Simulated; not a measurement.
# AlSiH₅NO radical: a few dozen steps of dynamics

Aim: follow AlSiH₅NO radical for 50 steps with a Langevin thermostat (500 K) and see how far bonds stretch and how energy moves between motion and potential.

Program: an electronic-structure code, Gaussian basis. Level of theory: BLYP/6-31G* with D3(BJ) dispersion. These are calculated values, not measurements.

## 1. Structure used throughout

The geometry comes from an earlier relaxation with PBE0-D4/def2-TZVP; it is a stationary point, not always the lowest conformer.

SMILES `[NH2][Al][O][SiH3]`, 9 atoms, charge 0, spin multiplicity 2.

Atoms are counted from 1 here; the program's logs count them from 0.

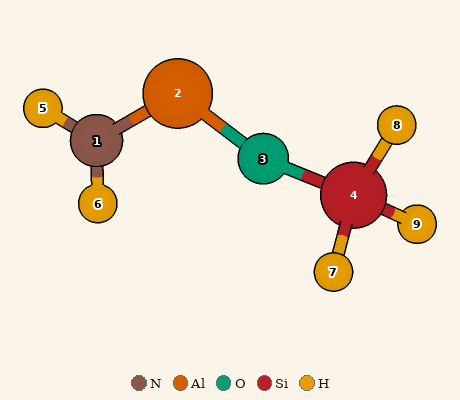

The structure; nitrogen brown, aluminium orange, oxygen teal, silicon red, hydrogen amber; atoms are numbered from 1 in the order of the file.

## 2. The run

The input, in.yaml:

```yaml
crystal:
  periodic: [false, false, false]
  atoms:
    - {symbol: N, position_ang: [-0.933809, 1.665423, -1.719999]}
    - {symbol: Al, position_ang: [0.465829, 0.682573, -1.270779]}
    - {symbol: O, position_ang: [0.347166, -0.259428, 0.129920]}
    - {symbol: Si, position_ang: [0.671326, -1.280636, 1.349280]}
    - {symbol: H, position_ang: [-0.979206, 2.263054, -2.528557]}
    - {symbol: H, position_ang: [-1.795828, 1.701063, -1.197311]}
    - {symbol: H, position_ang: [0.560400, -0.571494, 2.652304]}
    - {symbol: H, position_ang: [2.047806, -1.835388, 1.229241]}
    - {symbol: H, position_ang: [-0.295183, -2.411467, 1.338901]}
basis:
  gaussian: {orbitals: "6-31G*"}
magnetization: {spin_polarized: false, initial_magnetization: 1}
hamiltonian: {xc: {name: BLYP}, dispersion: d3bj}
md: {timestep: 0.5 fs, n_steps: 50, ensemble: nvt_langevin, temperature: 500, initial_velocities: maxwell_boltzmann, friction: 0.01, seed: 155}
```

The run is started by

```sh
> dft run in.yaml --threads 4 --pin off --events-out ev --progress --plain --max-ram 10444MiB
```

Log:

```text
Functional definition: BLYP
  name "BLYP"
  cite "Becke, Phys. Rev. A 38, 3098 (1988) doi:10.1103/PhysRevA.38.3098"
  cite "Lee, Yang & Parr, Phys. Rev. B 37, 785 (1988) doi:10.1103/PhysRevB.37.785"
  parameter beta = 0.0042
  parameter a = 0.04918
  parameter b = 0.132
  parameter c = 0.2533
  parameter d = 0.349
  exchange = b88_x(beta = beta)
  correlation = lyp_c(a = a, b = b, c = c, d = d)
949 factors; their error is unknown
mean field evaluation 1: about -18075.7247 eV, gradient 9.4e1 eV
mean field evaluation 2: about -17969.7811 eV, gradient 2.1e2 eV
mean field evaluation 4: about -18091.1046 eV, gradient 3.0e1 eV
mean field evaluation 8: about -18092.9283 eV, gradient 1.7e-1 eV
mean field evaluation 16: about -18092.8750 eV, gradient 4.8e-5 eV
mean field evaluation 32: about -18057.7876 eV, gradient 4.6e1 eV
mean field -18092.87500369 eV, -664.9008925945 hartree, gradient 4.8e-5 eV, S^2 0.750000; 0 other end points of the search recorded, 0 dependent functions left out
the calculation of the forces begins
reference -18092.87535088 eV, -664.9009053536 hartree; 24, 23 occupied and 54, 55 virtual orbitals, 949 factors
md step     0: t =     0.00 fs  T =   444.4 K  F+E_penalty+E_count = -18093.24293086 eV  E_kin = 0.517040 eV  (57 SCF iters)
these checks for a lower state are left out or cut short: starts, cluster_reference, orbital_swaps, neighbouring_geometries, increment
949 factors; their error is unknown
mean field -18092.86694126 eV, -664.9005963058 hartree, gradient 1.3e-5 eV, S^2 0.750000; 0 other end points of the search recorded, 0 dependent functions left out
the calculation of the forces begins
reference -18092.86728842 eV, -664.9006090635 hartree; 24, 23 occupied and 54, 55 virtual orbitals, 949 factors
md step     1: t =     0.50 fs  T =   437.9 K  F+E_penalty+E_count = -18093.23483513 eV  E_kin = 0.509378 eV  (31 SCF iters)
these checks for a lower state are left out or cut short: starts, cluster_reference, orbital_swaps, neighbouring_geometries, increment
949 factors; their error is unknown
mean field -18092.84741534 eV, -664.8998787412 hartree, gradient 1.3e-5 eV, S^2 0.750000; 0 other end points of the search recorded, 0 dependent functions left out
the calculation of the forces begins
reference -18092.84776250 eV, -664.8998914993 hartree; 24, 23 occupied and 54, 55 virtual orbitals, 949 factors
md step     2: t =     1.00 fs  T =   464.5 K  F+E_penalty+E_count = -18093.21527171 eV  E_kin = 0.540341 eV  (31 SCF iters)
[... from here on, the SCF cycles and remarks between the steps are left out ...]
md step     3: t =     1.50 fs  T =   437.7 K  F+E_penalty+E_count = -18093.18745266 eV  E_kin = 0.509227 eV  (31 SCF iters)
md step     4: t =     2.00 fs  T =   382.4 K  F+E_penalty+E_count = -18093.15870436 eV  E_kin = 0.444819 eV  (31 SCF iters)
md step     5: t =     2.50 fs  T =   348.6 K  F+E_penalty+E_count = -18093.13496606 eV  E_kin = 0.405483 eV  (31 SCF iters)
md step     6: t =     3.00 fs  T =   329.7 K  F+E_penalty+E_count = -18093.11805600 eV  E_kin = 0.383502 eV  (31 SCF iters)
md step     7: t =     3.50 fs  T =   340.2 K  F+E_penalty+E_count = -18093.10765462 eV  E_kin = 0.395773 eV  (30 SCF iters)
md step     8: t =     4.00 fs  T =   334.8 K  F+E_penalty+E_count = -18093.10399040 eV  E_kin = 0.389502 eV  (31 SCF iters)
md step     9: t =     4.50 fs  T =   329.8 K  F+E_penalty+E_count = -18093.10573904 eV  E_kin = 0.383656 eV  (31 SCF iters)
md step    10: t =     5.00 fs  T =   346.6 K  F+E_penalty+E_count = -18093.11034554 eV  E_kin = 0.403256 eV  (31 SCF iters)
md step    11: t =     5.50 fs  T =   346.0 K  F+E_penalty+E_count = -18093.11551294 eV  E_kin = 0.402555 eV  (31 SCF iters)
md step    12: t =     6.00 fs  T =   358.7 K  F+E_penalty+E_count = -18093.12000240 eV  E_kin = 0.417330 eV  (31 SCF iters)
md step    13: t =     6.50 fs  T =   339.5 K  F+E_penalty+E_count = -18093.12175392 eV  E_kin = 0.394903 eV  (31 SCF iters)
md step    14: t =     7.00 fs  T =   340.9 K  F+E_penalty+E_count = -18093.11953663 eV  E_kin = 0.396593 eV  (30 SCF iters)
md step    15: t =     7.50 fs  T =   341.0 K  F+E_penalty+E_count = -18093.11460282 eV  E_kin = 0.396687 eV  (31 SCF iters)
md step    16: t =     8.00 fs  T =   328.4 K  F+E_penalty+E_count = -18093.10614585 eV  E_kin = 0.382085 eV  (31 SCF iters)
md step    17: t =     8.50 fs  T =   319.8 K  F+E_penalty+E_count = -18093.09562797 eV  E_kin = 0.372006 eV  (30 SCF iters)
md step    18: t =     9.00 fs  T =   348.3 K  F+E_penalty+E_count = -18093.08384497 eV  E_kin = 0.405239 eV  (31 SCF iters)
md step    19: t =     9.50 fs  T =   340.1 K  F+E_penalty+E_count = -18093.06747360 eV  E_kin = 0.395636 eV  (31 SCF iters)
md step    20: t =    10.00 fs  T =   341.8 K  F+E_penalty+E_count = -18093.04987815 eV  E_kin = 0.397589 eV  (31 SCF iters)
md step    21: t =    10.50 fs  T =   344.5 K  F+E_penalty+E_count = -18093.03402629 eV  E_kin = 0.400765 eV  (31 SCF iters)
md step    22: t =    11.00 fs  T =   332.9 K  F+E_penalty+E_count = -18093.01957715 eV  E_kin = 0.387293 eV  (32 SCF iters)
md step    23: t =    11.50 fs  T =   320.9 K  F+E_penalty+E_count = -18093.00876894 eV  E_kin = 0.373315 eV  (32 SCF iters)
md step    24: t =    12.00 fs  T =   308.0 K  F+E_penalty+E_count = -18093.00331015 eV  E_kin = 0.358332 eV  (31 SCF iters)
md step    25: t =    12.50 fs  T =   320.8 K  F+E_penalty+E_count = -18093.00652411 eV  E_kin = 0.373195 eV  (32 SCF iters)
md step    26: t =    13.00 fs  T =   361.5 K  F+E_penalty+E_count = -18093.02082105 eV  E_kin = 0.420495 eV  (32 SCF iters)
md step    27: t =    13.50 fs  T =   379.0 K  F+E_penalty+E_count = -18093.04474337 eV  E_kin = 0.440943 eV  (32 SCF iters)
md step    28: t =    14.00 fs  T =   410.2 K  F+E_penalty+E_count = -18093.07748753 eV  E_kin = 0.477241 eV  (32 SCF iters)
md step    29: t =    14.50 fs  T =   434.3 K  F+E_penalty+E_count = -18093.11418638 eV  E_kin = 0.505253 eV  (32 SCF iters)
md step    30: t =    15.00 fs  T =   474.2 K  F+E_penalty+E_count = -18093.14719895 eV  E_kin = 0.551714 eV  (32 SCF iters)
md step    31: t =    15.50 fs  T =   465.2 K  F+E_penalty+E_count = -18093.17087589 eV  E_kin = 0.541229 eV  (31 SCF iters)
md step    32: t =    16.00 fs  T =   468.8 K  F+E_penalty+E_count = -18093.18268194 eV  E_kin = 0.545403 eV  (32 SCF iters)
md step    33: t =    16.50 fs  T =   498.3 K  F+E_penalty+E_count = -18093.18356548 eV  E_kin = 0.579694 eV  (32 SCF iters)
md step    34: t =    17.00 fs  T =   505.2 K  F+E_penalty+E_count = -18093.17399410 eV  E_kin = 0.587662 eV  (31 SCF iters)
md step    35: t =    17.50 fs  T =   486.9 K  F+E_penalty+E_count = -18093.15581085 eV  E_kin = 0.566406 eV  (59 SCF iters)
md step    36: t =    18.00 fs  T =   493.7 K  F+E_penalty+E_count = -18093.13648757 eV  E_kin = 0.574360 eV  (32 SCF iters)
md step    37: t =    18.50 fs  T =   482.2 K  F+E_penalty+E_count = -18093.11933202 eV  E_kin = 0.560953 eV  (32 SCF iters)
md step    38: t =    19.00 fs  T =   455.7 K  F+E_penalty+E_count = -18093.10900987 eV  E_kin = 0.530154 eV  (32 SCF iters)
md step    39: t =    19.50 fs  T =   457.0 K  F+E_penalty+E_count = -18093.10679166 eV  E_kin = 0.531630 eV  (31 SCF iters)
md step    40: t =    20.00 fs  T =   417.4 K  F+E_penalty+E_count = -18093.11139181 eV  E_kin = 0.485625 eV  (32 SCF iters)
md step    41: t =    20.50 fs  T =   440.6 K  F+E_penalty+E_count = -18093.12292169 eV  E_kin = 0.512602 eV  (32 SCF iters)
md step    42: t =    21.00 fs  T =   478.9 K  F+E_penalty+E_count = -18093.13708281 eV  E_kin = 0.557069 eV  (32 SCF iters)
md step    43: t =    21.50 fs  T =   449.1 K  F+E_penalty+E_count = -18093.14950175 eV  E_kin = 0.522497 eV  (32 SCF iters)
md step    44: t =    22.00 fs  T =   470.4 K  F+E_penalty+E_count = -18093.15863594 eV  E_kin = 0.547213 eV  (32 SCF iters)
md step    45: t =    22.50 fs  T =   516.8 K  F+E_penalty+E_count = -18093.16451705 eV  E_kin = 0.601249 eV  (32 SCF iters)
md step    46: t =    23.00 fs  T =   545.8 K  F+E_penalty+E_count = -18093.16726368 eV  E_kin = 0.634902 eV  (32 SCF iters)
md step    47: t =    23.50 fs  T =   557.5 K  F+E_penalty+E_count = -18093.16589951 eV  E_kin = 0.648552 eV  (32 SCF iters)
md step    48: t =    24.00 fs  T =   552.0 K  F+E_penalty+E_count = -18093.16030722 eV  E_kin = 0.642181 eV  (32 SCF iters)
md step    49: t =    24.50 fs  T =   553.4 K  F+E_penalty+E_count = -18093.14981966 eV  E_kin = 0.643803 eV  (32 SCF iters)
these checks for a lower state are left out or cut short: starts, cluster_reference, orbital_swaps, neighbouring_geometries, increment
949 factors; their error is unknown
mean field -18092.76319139 eV, -664.8967835682 hartree, gradient 4.8e-6 eV, S^2 0.750000; 0 other end points of the search recorded, 0 dependent functions left out
the calculation of the forces begins
reference -18092.76354148 eV, -664.8967964338 hartree; 24, 23 occupied and 54, 55 virtual orbitals, 949 factors
949 factors; their error is unknown
mean field evaluation 448: about -18092.3225 eV, gradient 1.1e1 eV
mean field evaluation 480: about -18054.7940 eV, gradient 3.0e1 eV
mean field -18092.76319139 eV, -664.8967835682 hartree, gradient 7.9e-6 eV, S^2 0.750000; 1 other end points of the search recorded, 0 dependent functions left out
the calculation of the forces begins
reference -18092.76354148 eV, -664.8967964338 hartree; 24, 23 occupied and 54, 55 virtual orbitals, 949 factors
md step    50: t =    25.00 fs  T =   548.7 K  F+E_penalty+E_count = -18093.13349302 eV  E_kin = 0.638358 eV  (60 SCF iters)
Total energy: -18093.13384310 eV, -664.9104047675 hartree
Atom 0 at    -0.928845     1.718279    -1.652493 Å, force     0.269976    -0.089058     0.590605 eV/Å
Atom 1 at     0.488844     0.597587    -1.312706 Å, force    -0.701014     0.048258     0.825484 eV/Å
Atom 2 at     0.366324    -0.022186     0.356896 Å, force    -0.093362     0.398695    -0.770812 eV/Å
Atom 3 at     0.708226    -1.341423     1.301899 Å, force     0.587673     0.340229     0.508617 eV/Å
Atom 4 at    -1.070489     2.248395    -2.516322 Å, force     0.022358     0.057175     0.160211 eV/Å
Atom 5 at    -1.337754     2.203559    -0.823005 Å, force     0.192980    -0.265907    -0.727559 eV/Å
Atom 6 at     0.779503    -0.912133     2.819005 Å, force    -0.029530    -0.390656    -1.110400 eV/Å
Atom 7 at     2.031534    -1.883973     0.802388 Å, force    -0.092228    -0.083120     0.404309 eV/Å
Atom 8 at    -0.280745    -2.447565     1.126496 Å, force    -0.156854    -0.015617     0.119546 eV/Å
Dipole moment:    -0.030997     0.255822    -0.262005 e Å
```

Wall time 49 s (4 threads of Arm Neoverse V2, shared host).

## 3. The trajectory

One row in 4; energies are counted from the first frame:

| time (fs) | T (K) | potential (meV) | Si4–H8 (Å) |
| --- | --- | --- | --- |
| 0.0 | 444 | 0.0 | 1.489 |
| 2.0 | 382 | 84.2 | 1.548 |
| 4.0 | 335 | 138.9 | 1.581 |
| 6.0 | 359 | 122.9 | 1.582 |
| 8.0 | 328 | 136.8 | 1.540 |
| 10.0 | 342 | 193.1 | 1.469 |
| 12.0 | 308 | 239.6 | 1.418 |
| 14.0 | 410 | 165.4 | 1.431 |
| 16.0 | 469 | 60.2 | 1.494 |
| 18.0 | 494 | 106.4 | 1.565 |
| 20.0 | 417 | 131.5 | 1.607 |
| 22.0 | 470 | 84.3 | 1.596 |
| 24.0 | 552 | 82.6 | 1.548 |

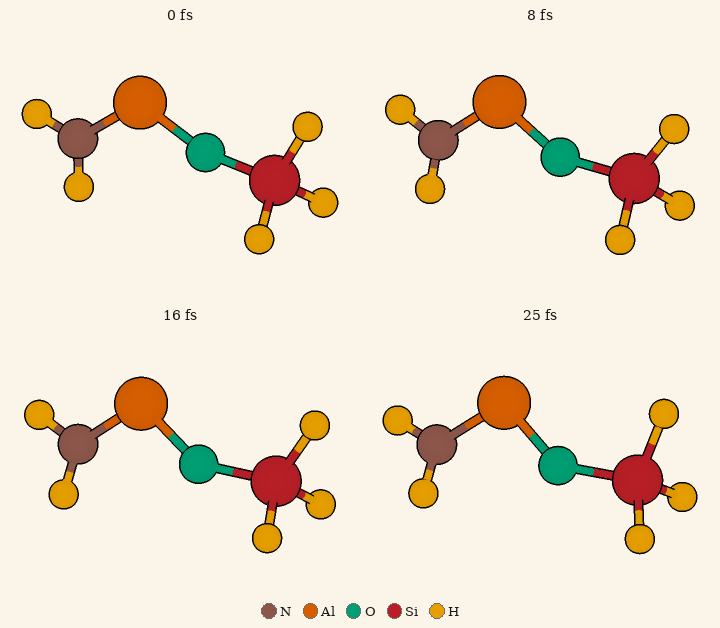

Four frames; sticks are those of the first frame.

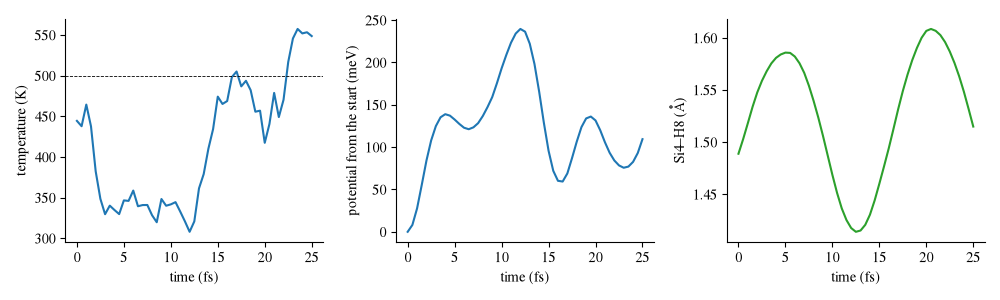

Temperature (the set value dashed), potential energy and the bond that swings most.

Positions (Å) and forces (eV/Å) at 25.0 fs:

```xyz
9

N    -0.929    1.718   -1.652    0.270   -0.089    0.591
Al    0.489    0.598   -1.313   -0.701    0.048    0.825
O     0.366   -0.022    0.357   -0.093    0.399   -0.771
Si    0.708   -1.341    1.302    0.588    0.340    0.509
H    -1.070    2.248   -2.516    0.022    0.057    0.160
H    -1.338    2.204   -0.823    0.193   -0.266   -0.728
H     0.780   -0.912    2.819   -0.030   -0.391   -1.110
H     2.032   -1.884    0.802   -0.092   -0.083    0.404
H    -0.281   -2.448    1.126   -0.157   -0.016    0.120
```

## 4. Summary of results

| quantity | value |
| --- | --- |
| length | 50 steps of 0.5 fs |
| temperature, first and last frame | 444, 549 K |
| temperature, second half | mean 470 K, from 321 to 557 K |
| swing of the potential | 240 meV |
| range of Si4–H8 | 1.414 to 1.608 Å |

**Reading.** The temperature starts at 444 K and ranges from 308 to 557 K; in so small a system it swings widely. The first value differs from the one set because the log counts other degrees of freedom than the draw of velocities did. Si4–H8 swings as far as any bond, by 0.19 Å; no bond breaks. A run of 25 fs gives no averages.
